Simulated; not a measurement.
# Single-point calculation, with input and output: CHF$_{3}$

CHF$_{3}$ (molecule in a box, 5 atoms in the cell), computed with DFT PBE+D3(BJ), scalar-relativistic, plane waves, PAW, no spin polarisation.

The structure derives from an entry of the Crystallography Open Database. It belongs to a series of runs on one base structure; here: the molecular layer at its places in the relaxed adsorbed structure. Figures and captions count atoms from 1; the log counts them from 0 in places.

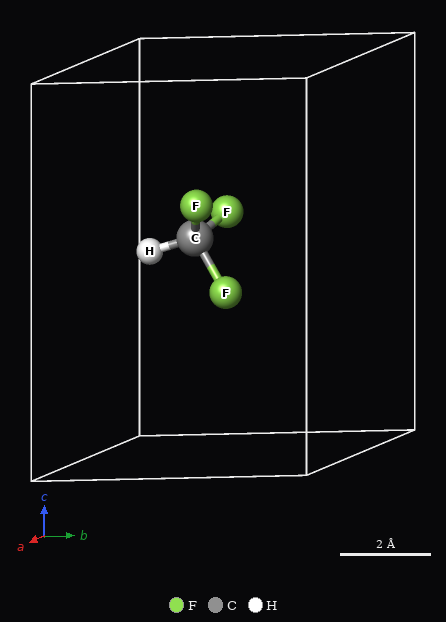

**Figure 1.** The input geometry (ball-and-stick view of the cell of the calculation, with the vacuum cut short, seen slightly off an axis).

**The input**
```yaml
crystal:
  lattice:
    - [6.2188310357, 0.0, 0.0]
    - [-3.1094155179, 5.3856656588, 0.0]
    - [0.0, 0.0, 27.9041460798]
  atoms:
    - { symbol: F, position: [-0.0909677716, 0.282382171, 0.703147054] }
    - { symbol: C, position: [0.0841934174, 0.234426313, 0.688273462] }
    - { symbol: F, position: [0.2641524432, 0.3108207766, 0.7208101677] }
    - { symbol: F, position: [0.196263121, 0.3904473592, 0.6471842822] }
    - { symbol: H, position: [0.010779531, 0.0415979323, 0.6756664669] }
basis:
  ecutwfc: 420
kpoints:
  mp_grid: { grid: [3, 3, 1] }
hamiltonian:
  xc: pbe
  dispersion: d3bj
scf:
  occupations: { method: gaussian, width: 0.05 }
output:
  forces: true
  eigenvalues: true
  write_density: true
  volumetric_format: npy
efield:
  axis: 3
  dipole_correction: true
  ramp_width: 0.04
```

Launched with:
```bash
dft run input.yaml --threads 4 --pin off --max-ram 10240MiB --backend cpu --events-out ev --progress --plain --runs-dir out
```

**The program's output**
```
Engine: dft, aarch64-unknown-linux-gnu
Pseudopotentials: kind: paw
Pseudopotential: F, paw, valence charge 7, recommended cutoff 420 eV (normal), F.paw
Pseudopotential: C, paw, valence charge 4, recommended cutoff 420 eV (normal), C.paw
Pseudopotential: H, paw, valence charge 1, recommended cutoff 420 eV (normal), H.paw
Functional definition: PBE
  parameter kappa = 0.804
  parameter beta = 0.06672455060314922
  exchange = pbe_x(kappa = kappa, mu = beta*pi^2/3)
  correlation = pbe_c(beta = beta)
Crystal: 5 atoms, lattice volume = 934.581 Å³
Basis set: ecut = 420 eV, 18267 PW (Γ), exchange–correlation on 90×90×384 points (8 copies of the dense FFT grid, shifted against one another)
Bands: 18, of which v1, the nominal top of the filled ones, is band 13 counted from 1 (12 counted from 0)
Symmetry: 1 space group operations
Space group: P1 (ITA 1), of the structure as read, at distance tolerance 9.8e-5 Å
k-points: 5 of 9 (time reversal used)
Non-local potential: F, projectors of the file, l = 0: 2, l = 1: 2, l = 2: 1
Non-local potential: C, projectors of the file, l = 0: 2, l = 1: 2, l = 2: 1
Non-local potential: H, projectors of the file, l = 0: 2, l = 1: 1
PAW form: soft (Blöchl's): semilocal exchange-correlation on the pseudo side does not see the compensation charge
PAW one-centre angular grid: F, 110 points (default); XC on 64 Gauss nodes
PAW one-centre angular grid: C, 110 points (default); XC on 64 Gauss nodes
PAW one-centre angular grid: H, 110 points (default); XC on 64 Gauss nodes
Initial density: superposition of atomic densities (neutral atoms: chi_scale 0, normalization atom), corrected by the library's trained network
Initial wavefunctions: pseudopotential atomic-orbital guess
Functional: x = pbe(κ = 0.804, μ = 0.2195149727645171), c = pbe(β = 0.06672455060314922)
SCF iter   1: F=—  HF=-2690.747971 eV  |F-HF|=—  |Δ(HF+E_count)|=         —  Δρ=1.74e-3  dr2=2.88e-2  ethr=1.77e-3  p=0.056 e·Å  D=1.07e-2 V/Å  ΔV_dip=-0.30 eV  dr2_dipole=5.68e-5  V_vac-E_F(+/−)=5.45/5.75 eV  ⟨swp⟩=8.8  Hψ=625  notcnv=0
efield: sawtooth ramp at fractional position 0.1640 (placed from the atoms, in the widest stretch of the axis that holds none; the zero of the levels goes with the place), width 0.0400; the density the first Hamiltonian is built on has a dipole p = 0.056 e·Å; the dipole correction subtracts the counter field D = 1.07e-2 V/Å, which shifts the + side's vacuum level by -0.30 eV against the − side's; the planar-averaged density in the ramp window peaks in size at 8.1e-7 e/Å³
preconditioner: auto → Resta (q_TF=auto, 1.502 Å⁻¹)  ε∞=1.2  [insulator: Δε(μ)=8.633 eV  Ē_g=12.911 eV  σ=0.050 eV  W_gap=1.00  n_scr=66 (ndim 8)  ℏωp=5.4 eV  f_vac=0.889  D(μ)=0.00/eV (n_scr^D=0)  ε∞_Penn≈1.2  vacuum switching on, ρ_ref=1.2e-2 e/Å³]
SCF iter   2: F=—  HF=-2690.742087 eV  |F-HF|=—  |Δ(HF+E_count)|=   5.88e-3  Δρ=9.83e-4  dr2=4.89e-3  ethr=1.11e-4  p=0.044 e·Å  D=8.47e-3 V/Å  ΔV_dip=-0.24 eV  dr2_dipole=3.32e-5  V_vac-E_F(+/−)=5.34/5.57 eV  ⟨swp⟩=3.2  Hψ=214  notcnv=0  defer=5
SCF iter   3: F=—  HF=-2690.741893 eV  |F-HF|=—  |Δ(HF+E_count)|=   1.94e-4  Δρ=3.45e-4  dr2=9.28e-4  ethr=1.88e-5  p=0.036 e·Å  D=6.96e-3 V/Å  ΔV_dip=-0.19 eV  dr2_dipole=1.09e-6  V_vac-E_F(+/−)=5.36/5.55 eV  ⟨swp⟩=2.0  Hψ=157  notcnv=0  defer=5
SCF iter   4: F=—  HF=-2690.742301 eV  |F-HF|=—  |Δ(HF+E_count)|=   4.07e-4  Δρ=1.42e-4  dr2=1.89e-4  ethr=3.57e-6  p=0.034 e·Å  D=6.60e-3 V/Å  ΔV_dip=-0.18 eV  dr2_dipole=1.81e-6  V_vac-E_F(+/−)=5.34/5.52 eV  ⟨swp⟩=2.2  Hψ=152  notcnv=0  defer=5
SCF iter   5: F=—  HF=-2690.742513 eV  |F-HF|=—  |Δ(HF+E_count)|=   2.12e-4  Δρ=4.02e-5  dr2=1.50e-5  ethr=7.29e-7  p=0.032 e·Å  D=6.11e-3 V/Å  ΔV_dip=-0.17 eV  dr2_dipole=5.59e-9  V_vac-E_F(+/−)=5.33/5.50 eV  ⟨swp⟩=2.0  Hψ=150  notcnv=0  defer=5
SCF iter   6: F=—  HF=-2690.742656 eV  |F-HF|=—  |Δ(HF+E_count)|=   1.43e-4  Δρ=1.23e-5  dr2=9.03e-7  ethr=5.77e-8  p=0.031 e·Å  D=6.04e-3 V/Å  ΔV_dip=-0.17 eV  dr2_dipole=8.94e-10  V_vac-E_F(+/−)=5.33/5.50 eV  ⟨swp⟩=2.0  Hψ=154  notcnv=0  defer=5
SCF iter   7: F=-2690.742662 eV  HF=-2690.742661 eV  |F-HF|=1.75e-7  |Δ(HF+E_count)|=   5.42e-6  Δρ=2.41e-6  dr2=2.51e-8  ethr=3.85e-10  p=0.031 e·Å  D=6.02e-3 V/Å  ΔV_dip=-0.17 eV  dr2_dipole=9.35e-11  V_vac-E_F(+/−)=5.33/5.50 eV  ⟨swp⟩=14.6  Hψ=603  notcnv=0
SCF 1 converged in 7 iterations: F = -2690.742662 eV  dr2 = 2.51e-8
  greatest PAW one-centre occupation: 0.934 electrons in one spin orbital (limit 2), on the F atom at site 2 (counted from 0), in its partial waves of l = 0
```

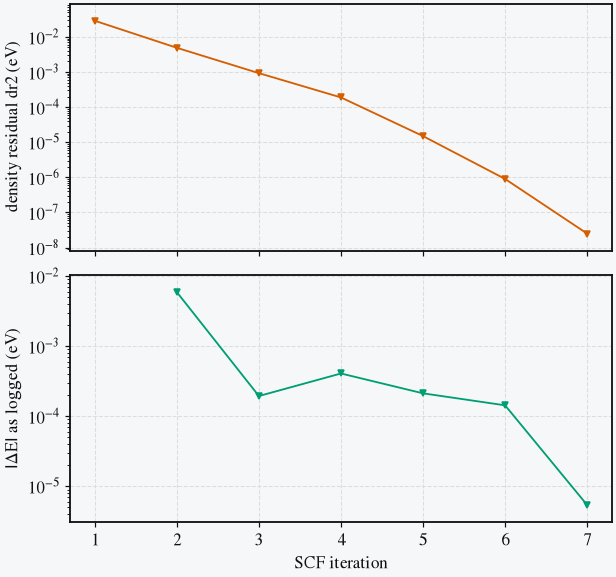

**Figure 2.** Convergence of the self-consistent field: density residual dr2 and size of the energy change against the SCF iteration. The residual falls at every step.

```
SCF converged after 7 iterations
Free energy (F): -2690.742662 eV
Harris-Foulkes:  -2690.742661 eV  (|F-HF|=1.75e-7)
Internal energy: -2690.742662 eV  (E = F + TS)
E sigma→0 (E₀):  -2690.742662 eV
Fermi energy:    -4.960697 eV
Dipole field:    D = 0.006016 V/Å  (p = 0.031073 e·Å, saw-weighted, corrected)
Work function:   Φ+ = 5.3275 eV   Φ− = 5.4954 eV
Levels:          The Fermi level and band energies are counted from a zero that moves with the ramp; work functions are not
--- Per-component energies (eV) ---
  E_band       = -429.918492
  E_kinetic    = 717.147224
  E_local      = -10484.711438  (includes V_loc(G=0)·N_el)
  E_nonlocal   = 247.417453
  E_hartree    = 4833.925301
  E_xc         = -292.730289
  E_vxc        = -373.128104  (∫ρ·V_xc dr)
  E_paw        = -700.451200  (= ΣΔE_a)
  E_vpaw       = -204.471683  (= ΣTr[D̂ρ^β])
  E_aug_tail   = 0.004773  (compensation charges beyond the density's cutoff)
  E_efield     = 0.000093  (sawtooth field / dipole correction)
  E_vefield    = -0.023790  (∫n·V_field dr)
  E_ewald      = 2988.707869
  E_disp       = -0.052448  (pairwise vdW)
  E_smearing   = -0.000000  (= −TS)
  E_closure    = 0.000000  (closes the sum)
  Σ components = -2690.742662   (vs F -2690.742662, Δ=0.00e0)
--- Forces (eV/Å), atoms counted from 1 ---
  atom   1  F     -0.19386034    -0.24172175     0.28235119
  atom   2  C      0.37084824     1.41143577    -2.19112831
  atom   3  F      0.08124949    -0.31159342     0.34950883
  atom   4  F     -0.22217633    -1.01346661     1.14144750
  atom   5  H     -0.03604106     0.15534696     0.41783092
  max |Σ_I F_I| component: 2.00e-5 eV/Å
--- Band table (eV; the first three rows and the last of 5) ---
  k-point 0: bands = ["-32.8865", "-31.0233", "-29.6940", "-17.6638", "-14.6352", "-14.5343", "-14.0036", "-11.0037", "-10.9867", "-10.2746", "-9.7653", "-9.2553", "-9.2339", "-0.7075", "-0.0183", "0.4503", "0.7459", "0.8828"]
  k-point 1: bands = ["-32.8864", "-31.0233", "-29.6940", "-17.6657", "-14.6373", "-14.5343", "-14.0050", "-11.0006", "-10.9871", "-10.2744", "-9.7626", "-9.2558", "-9.2154", "-0.3359", "0.4842", "0.9513", "1.1137", "1.2636"]
  k-point 2: bands = ["-32.8861", "-31.0240", "-29.6939", "-17.6603", "-14.6289", "-14.5403", "-14.0018", "-11.0087", "-10.9854", "-10.2975", "-9.7622", "-9.2555", "-9.2253", "-0.2547", "0.4595", "0.9104", "1.0433", "1.2679"]
  k-point 4: bands = ["-32.8861", "-31.0240", "-29.6939", "-17.6606", "-14.6295", "-14.5397", "-14.0019", "-11.0099", "-10.9862", "-10.2971", "-9.7604", "-9.2552", "-9.2217", "-0.2721", "0.4226", "0.9749", "1.1002", "1.2259"]
```

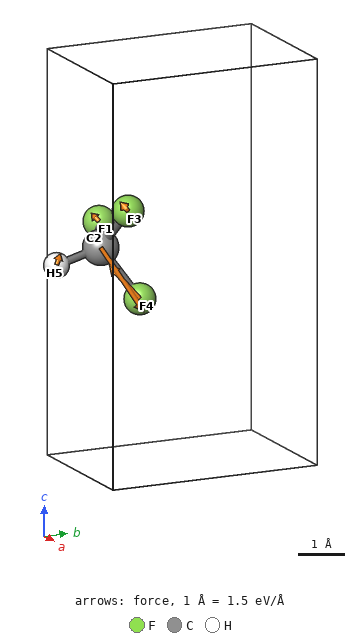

**Figure 3.** Forces on the atoms as orange arrows (ball-and-stick view of the cell of the calculation, with the vacuum cut short, seen slightly off an axis; atoms are numbered from 1 in the order of the input). The largest act on C2 (2.63 eV/Å); F4 (1.54 eV/Å). The geometry is not a stationary point of this energy.

**Results in brief**

```tsv
quantity	value
outcome	converged
electrons treated	26
free energy	−2690.7427 eV
Fermi energy	−4.961 eV
gap on the k-point mesh	8.51 eV
largest force (length of the vector)	2.633 eV/Å
hardware	4 threads of Arm Neoverse V2, 24 GiB of memory available, shared host
wall time	3.3 s (CPU time 12 s)
peak memory	0.97 GiB
```
